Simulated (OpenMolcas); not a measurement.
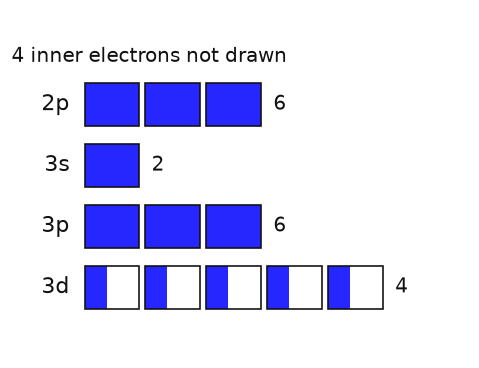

Figure 1. The outer shells of the leading configuration of the lowest level: a box for each of the 2l + 1 orbitals, shaded by the share of the shell that is filled, with the electron count at the right.

## Run report: Fe⁴⁺, multiconfigurational calculation (part 1 of 2)

- system: Fe⁴⁺, among 5 point charges of −2.6 e at 1.94 Å, trigonal bipyramid (D3h), axial distortion 1.01, whose field is part of the energies.
- method: state-averaged CASSCF, active space 4 electrons in the shell 3d, basis ANO-RCC-VDZP, DKH2 scalar Hamiltonian, spin-orbit coupling by RASSI with atomic mean-field integrals (OpenMolcas)

## The input
```
&GATEWAY
Coord
1

Fe 0.0 0.0 0.0
Basis=ANO-RCC-VDZP
Group=NoSym
NoMove
AngMom=0.0 0.0 0.0
AMFI
XField
5 Angstrom 0
1.940000 0.000000 0.000000 -2.600000
-0.970000 1.680089 0.000000 -2.600000
-0.970000 -1.680089 0.000000 -2.600000
0.000000 0.000000 1.959400 -2.600000
0.000000 0.000000 -1.959400 -2.600000
&SEWARD
&RASSCF
FileOrb=start.orb
Symmetry=1
Spin=5
nActEl=4 0 0
Inactive=9
Ras2=5
CIRoot=5 5 1
SDav=5
CIMx=300
Iter=120 100
PrWF=0.3
OrbListing=Nothing
MaxOrb=0
>>> COPY $Project.JobIph JOB001
&RASSCF
FileOrb=start.orb
Symmetry=1
Spin=3
nActEl=4 0 0
Inactive=9
Ras2=5
CIRoot=45 45 1
SDav=45
CIMx=300
Iter=120 100
PrWF=0.3
OrbListing=Nothing
MaxOrb=0
>>> COPY $Project.JobIph JOB002
&RASSCF
FileOrb=start.orb
Symmetry=1
Spin=1
nActEl=4 0 0
Inactive=9
Ras2=5
CIRoot=50 50 1
SDav=50
CIMx=300
Iter=120 100
PrWF=0.3
OrbListing=Nothing
MaxOrb=0
>>> COPY $Project.JobIph JOB003
&RASSI
NrOfJobIphs=3 5 45 50
1 2 3 4 5
1 2 3 4 5 6 7 8 9 10 11 12 13 14 15 16 17 18 19 20 21 22 23 24 25 26 27
28 29 30 31 32 33 34 35 36 37 38 39 40 41 42 43 44 45
1 2 3 4 5 6 7 8 9 10 11 12 13 14 15 16 17 18 19 20 21 22 23 24 25 26 27
28 29 30 31 32 33 34 35 36 37 38 39 40 41 42 43 44 45 46 47 48 49 50
IphNames
JOB001
JOB002
JOB003
EJob
SpinOrbit
DIPRint=1.0
SOCoupling=1000.0
Subsets=2
Property=9
'ANGMOM' 1 'ANGMOM' 2 'ANGMOM' 3 'MLTPL  1' 1 'MLTPL  1' 2 'MLTPL  1' 3
'AMFI' 1 'AMFI' 2 'AMFI' 3
SOProperty=3
'ANGMOM' 1 'ANGMOM' 2 'ANGMOM' 3
```

The file start.orb holds starting orbitals from an earlier step. A driver script formed the levels outside the program, from RASSI's spin-orbit matrix and the active-space energies, averaged over the components of each term or state.

Command:
```bash
OMP_NUM_THREADS=1 MOLCAS_MEM=1689 MOLCAS_PROJECT=a pymolcas a.inp > a.log  # once for each step of the input, in one work folder
```

## The program's output (extracts)
```
--- SEWARD ---
Basis set label: FE.ANO-RCC...5S4P2D1F.

      Electronic valence basis set:
      ------------------
      Associated Effective Charge  26.000000 au
      Associated Actual Charge     26.000000 au
      Nuclear Model: Point charge

      Shell  nPrim  nBasis  Cartesian Spherical Contaminant
         s      21       5        X
         p      15       4        X
         d      10       2                 X
         f       6       1                 X
                  Relativistic Douglas-Kroll-Hess integrals:
                    - DKH order of Hamiltonian: 2
                    - DKH order of Properties : 0
                  Atomic mean-field integrals
--- RASSCF ---
Wave function specifications:
      -----------------------------

      Number of closed shell electrons          18
      Number of electrons in active shells       4
      Max number of holes in RAS1 space          0
      Max nr of electrons in RAS3 space          0
      Number of inactive orbitals                9
      Number of active orbitals                  5
      Number of secondary orbitals              20
      Spin quantum number                      2.0
      State symmetry                             1
Orbital specifications:
      -----------------------

      Symmetry species                           1
                                                 a
      Frozen orbitals                            0
      Inactive orbitals                          9
      Active orbitals                            5
      RAS1 orbitals                              0
      RAS2 orbitals                              5
      RAS3 orbitals                              0
      Secondary orbitals                        20
      Deleted orbitals                           0
      Number of basis functions                 34
      Number of CSFs                             5
      Number of root(s) required                 5
      Iter CI   SX   CI       RASSCF       Energy    max ROT     max BLB   max BLB  Level Ln srch  Step   QN
          iter iter root      energy       change     param      element    value   shift minimum  type update
 Nr of preliminary CI iterations:   1
      Total energies have been shifted. Add                -1000.00 au
        1   1    7    0  -281.04385220    0.00E+00  -2.42E-01*   9  22 1 -6.60E-01*  0.00   0.00    SX    NO
        2   1    8    0  -281.61153187   -5.68E-01* -2.29E-02    7  20 1  2.39E-01*  0.20   0.00    SX    NO
        3   1    7    0  -281.62865513   -1.71E-02*  1.69E-02    9  22 1 -2.62E-02*  0.12   0.00    SX    NO
        4   1    7    0  -281.62991276   -1.26E-03* -5.48E-03    7  20 1  1.76E-02*  0.15   0.00    SX    NO
        5   1    6    0  -281.63009462   -1.82E-04* -1.60E-03    9  22 1 -5.93E-03*  0.14   0.72    QN   YES
        6   1    5    0  -281.63012577   -3.12E-05* -1.87E-04    8  10 1 -1.12E-04*  0.14   1.01    QN   YES
        7   1    5    0  -281.63012579   -1.76E-08* -8.48E-05   12  16 1  4.97E-05   0.14   0.73    QN   YES
        8   1    3    0  -281.63012580   -7.06E-09   2.93E-06    7  14 1  7.95E-06   0.14   1.02    QN   YES
      Convergence after  8 iterations
        9   1    3    0  -281.63012580   -1.09E-10   2.93E-06    8  10 1 -1.66E-06   0.14   1.02    QN   YES
      Natural orbitals and occupation numbers for root  1
      sym 1:   1.000000   1.000000  -0.000000   1.000000   1.000000
      Natural orbitals and occupation numbers for root  2
      sym 1:   0.000000   1.000000   1.000000   1.000000   1.000000
      Natural orbitals and occupation numbers for root  3
      sym 1:   1.000000   1.000000   1.000000   0.000000   1.000000
::    RASSCF root number  1 Total energy:  -1281.64388002
::    RASSCF root number  2 Total energy:  -1281.62854268
::    RASSCF root number  3 Total energy:  -1281.62854268
::    RASSCF root number  4 Total energy:  -1281.62483180
::    RASSCF root number  5 Total energy:  -1281.62483180
--- RASSCF ---
Wave function specifications:
      -----------------------------

      Number of closed shell electrons          18
      Number of electrons in active shells       4
      Max number of holes in RAS1 space          0
      Max nr of electrons in RAS3 space          0
      Number of inactive orbitals                9
      Number of active orbitals                  5
      Number of secondary orbitals              20
      Spin quantum number                      1.0
      State symmetry                             1
Orbital specifications:
      -----------------------

      Symmetry species                           1
                                                 a
      Frozen orbitals                            0
      Inactive orbitals                          9
      Active orbitals                            5
      RAS1 orbitals                              0
      RAS2 orbitals                              5
      RAS3 orbitals                              0
      Secondary orbitals                        20
      Deleted orbitals                           0
      Number of basis functions                 34
      Number of CSFs                            45
      Number of root(s) required                45
      Iter CI   SX   CI       RASSCF       Energy    max ROT     max BLB   max BLB  Level Ln srch  Step   QN
          iter iter root      energy       change     param      element    value   shift minimum  type update
 Nr of preliminary CI iterations:   1
      Total energies have been shifted. Add                -1000.00 au
        1   1    7    0  -281.44318755    0.00E+00  -1.36E-02   14  27 1 -1.71E-02*  0.13   0.00    SX    NO
        2   1    7    0  -281.44408674   -8.99E-04* -3.11E-03    9  22 1 -1.35E-02*  0.12   0.00    SX    NO
        3   1    7    0  -281.44416389   -7.72E-05*  1.49E-03    9  22 1  3.61E-03*  0.12   0.00    SX    NO
        4   1    6    0  -281.44417498   -1.11E-05*  5.49E-04    9  22 1 -1.62E-03*  0.12   0.00    SX    NO
        5   1    6    0  -281.44417665   -1.67E-06*  1.58E-04    9  22 1  6.07E-04*  0.12   0.72    QN   YES
        6   1    4    0  -281.44417695   -3.04E-07* -3.79E-06    7  14 1 -3.14E-06   0.12   1.00    QN   YES
        7   1    3    0  -281.44417695   -1.84E-11  -1.50E-06    7  14 1 -8.31E-07   0.12   0.88    QN   YES
      Convergence after  7 iterations
        8   1    3    0  -281.44417695   -9.09E-13  -1.50E-06    9  22 1  1.11E-07   0.12   0.88    QN   YES
      Natural orbitals and occupation numbers for root  1
      sym 1:   1.000022   0.907591   0.184819   0.999978   0.907590
      Natural orbitals and occupation numbers for root  2
      sym 1:   0.999978   0.907590   0.184819   1.000022   0.907591
      Natural orbitals and occupation numbers for root  3
      sym 1:   1.194839   0.753005   0.104312   1.194839   0.753005
::    RASSCF root number  1 Total energy:  -1281.51747302
::    RASSCF root number  2 Total energy:  -1281.51747302
::    RASSCF root number  3 Total energy:  -1281.51742618
::    RASSCF root number  4 Total energy:  -1281.51740244
::    RASSCF root number  5 Total energy:  -1281.51025259
::    RASSCF root number  6 Total energy:  -1281.51025259
::    RASSCF root number  7 Total energy:  -1281.50737707
::    RASSCF root number  8 Total energy:  -1281.50737707
::    RASSCF root number  9 Total energy:  -1281.50636347
::    RASSCF root number 10 Total energy:  -1281.50636347
::    RASSCF root number 11 Total energy:  -1281.50511773
::    RASSCF root number 12 Total energy:  -1281.50111853
::    RASSCF root number 13 Total energy:  -1281.49609214
::    RASSCF root number 14 Total energy:  -1281.49609214
::    RASSCF root number 15 Total energy:  -1281.49284214
::    RASSCF root number 16 Total energy:  -1281.49284213
::    RASSCF root number 17 Total energy:  -1281.49057568
::    RASSCF root number 18 Total energy:  -1281.49057568
::    RASSCF root number 19 Total energy:  -1281.48835534
::    RASSCF root number 20 Total energy:  -1281.48834265
::    RASSCF root number 21 Total energy:  -1281.48503839
::    RASSCF root number 22 Total energy:  -1281.47864764
::    RASSCF root number 23 Total energy:  -1281.47864764
::    RASSCF root number 24 Total energy:  -1281.47849496
::    RASSCF root number 25 Total energy:  -1281.47695900
::    RASSCF root number 26 Total energy:  -1281.47695900
::    RASSCF root number 27 Total energy:  -1281.47409826
::    RASSCF root number 28 Total energy:  -1281.47409826
::    RASSCF root number 29 Total energy:  -1281.46719381
::    RASSCF root number 30 Total energy:  -1281.46718900
--- RASSCF ---
Wave function specifications:
      -----------------------------

      Number of closed shell electrons          18
      Number of electrons in active shells       4
      Max number of holes in RAS1 space          0
      Max nr of electrons in RAS3 space          0
      Number of inactive orbitals                9
      Number of active orbitals                  5
      Number of secondary orbitals              20
      Spin quantum number                      0.0
      State symmetry                             1
Orbital specifications:
      -----------------------

      Symmetry species                           1
                                                 a
      Frozen orbitals                            0
      Inactive orbitals                          9
      Active orbitals                            5
      RAS1 orbitals                              0
      RAS2 orbitals                              5
      RAS3 orbitals                              0
      Secondary orbitals                        20
      Deleted orbitals                           0
      Number of basis functions                 34
      Number of CSFs                            50
      Number of root(s) required                50
      Iter CI   SX   CI       RASSCF       Energy    max ROT     max BLB   max BLB  Level Ln srch  Step   QN
          iter iter root      energy       change     param      element    value   shift minimum  type update
 Nr of preliminary CI iterations:   1
      Total energies have been shifted. Add                -1000.00 au
        1   1    7    0  -281.35170534    0.00E+00  -6.06E-03   12  25 1 -7.79E-03*  0.12   0.00    SX    NO
        2   1    7    0  -281.35193866   -2.33E-04* -1.40E-03    9  22 1 -6.99E-03*  0.11   0.00    SX    NO
        3   1    7    0  -281.35195922   -2.06E-05*  6.74E-04    9  22 1  1.88E-03*  0.11   0.00    SX    NO
        4   1    6    0  -281.35196218   -2.96E-06* -2.49E-04    9  22 1 -8.48E-04*  0.11   0.00    SX    NO
        5   1    5    0  -281.35196263   -4.52E-07* -7.18E-05    9  22 1  3.20E-04*  0.11   0.72    QN   YES
        6   1    3    0  -281.35196271   -8.28E-08* -8.10E-07    7  20 1 -1.09E-06   0.11   1.00    QN   YES
        7   1    2    0  -281.35196271   -4.77E-12  -3.29E-07    9  22 1 -1.83E-07   0.11   1.01    QN   YES
      Convergence after  7 iterations
        8   1    2    0  -281.35196271    2.73E-12  -3.29E-07    9  22 1  8.38E-08   0.11   1.01    QN   YES
      Natural orbitals and occupation numbers for root  1
      sym 1:   0.999995   0.000001   1.000004   1.000004   0.999996
      Natural orbitals and occupation numbers for root  2
      sym 1:   1.000000   0.000000   1.000000   1.000000   1.000000
      Natural orbitals and occupation numbers for root  3
      sym 1:   0.653100   0.133688   1.280056   1.280056   0.653100
::    RASSCF root number  1 Total energy:  -1281.46229942
::    RASSCF root number  2 Total energy:  -1281.46229931
::    RASSCF root number  3 Total energy:  -1281.45566686
::    RASSCF root number  4 Total energy:  -1281.45359326
::    RASSCF root number  5 Total energy:  -1281.45359325
::    RASSCF root number  6 Total energy:  -1281.44967961
::    RASSCF root number  7 Total energy:  -1281.44963572
::    RASSCF root number  8 Total energy:  -1281.44820505
::    RASSCF root number  9 Total energy:  -1281.44820505
::    RASSCF root number 10 Total energy:  -1281.44653645
::    RASSCF root number 11 Total energy:  -1281.44653645
::    RASSCF root number 12 Total energy:  -1281.44627575
::    RASSCF root number 13 Total energy:  -1281.44627575
::    RASSCF root number 14 Total energy:  -1281.44290348
::    RASSCF root number 15 Total energy:  -1281.44290348
::    RASSCF root number 16 Total energy:  -1281.43969092
::    RASSCF root number 17 Total energy:  -1281.43966427
::    RASSCF root number 18 Total energy:  -1281.43349873
::    RASSCF root number 19 Total energy:  -1281.43349873
::    RASSCF root number 20 Total energy:  -1281.43321340
::    RASSCF root number 21 Total energy:  -1281.42488125
::    RASSCF root number 22 Total energy:  -1281.42488125
::    RASSCF root number 23 Total energy:  -1281.40440257
::    RASSCF root number 24 Total energy:  -1281.39746216
::    RASSCF root number 25 Total energy:  -1281.39746216
::    RASSCF root number 26 Total energy:  -1281.39316917
::    RASSCF root number 27 Total energy:  -1281.38435755
::    RASSCF root number 28 Total energy:  -1281.38435755
::    RASSCF root number 29 Total energy:  -1281.36382563
::    RASSCF root number 30 Total energy:  -1281.36378480
```

(Continued in part 2.) Outcome of the run: converged.

Run time: the OpenMolcas run behind this took 22 s of wall time on one thread of Arm Neoverse V2. The host was shared with other jobs.
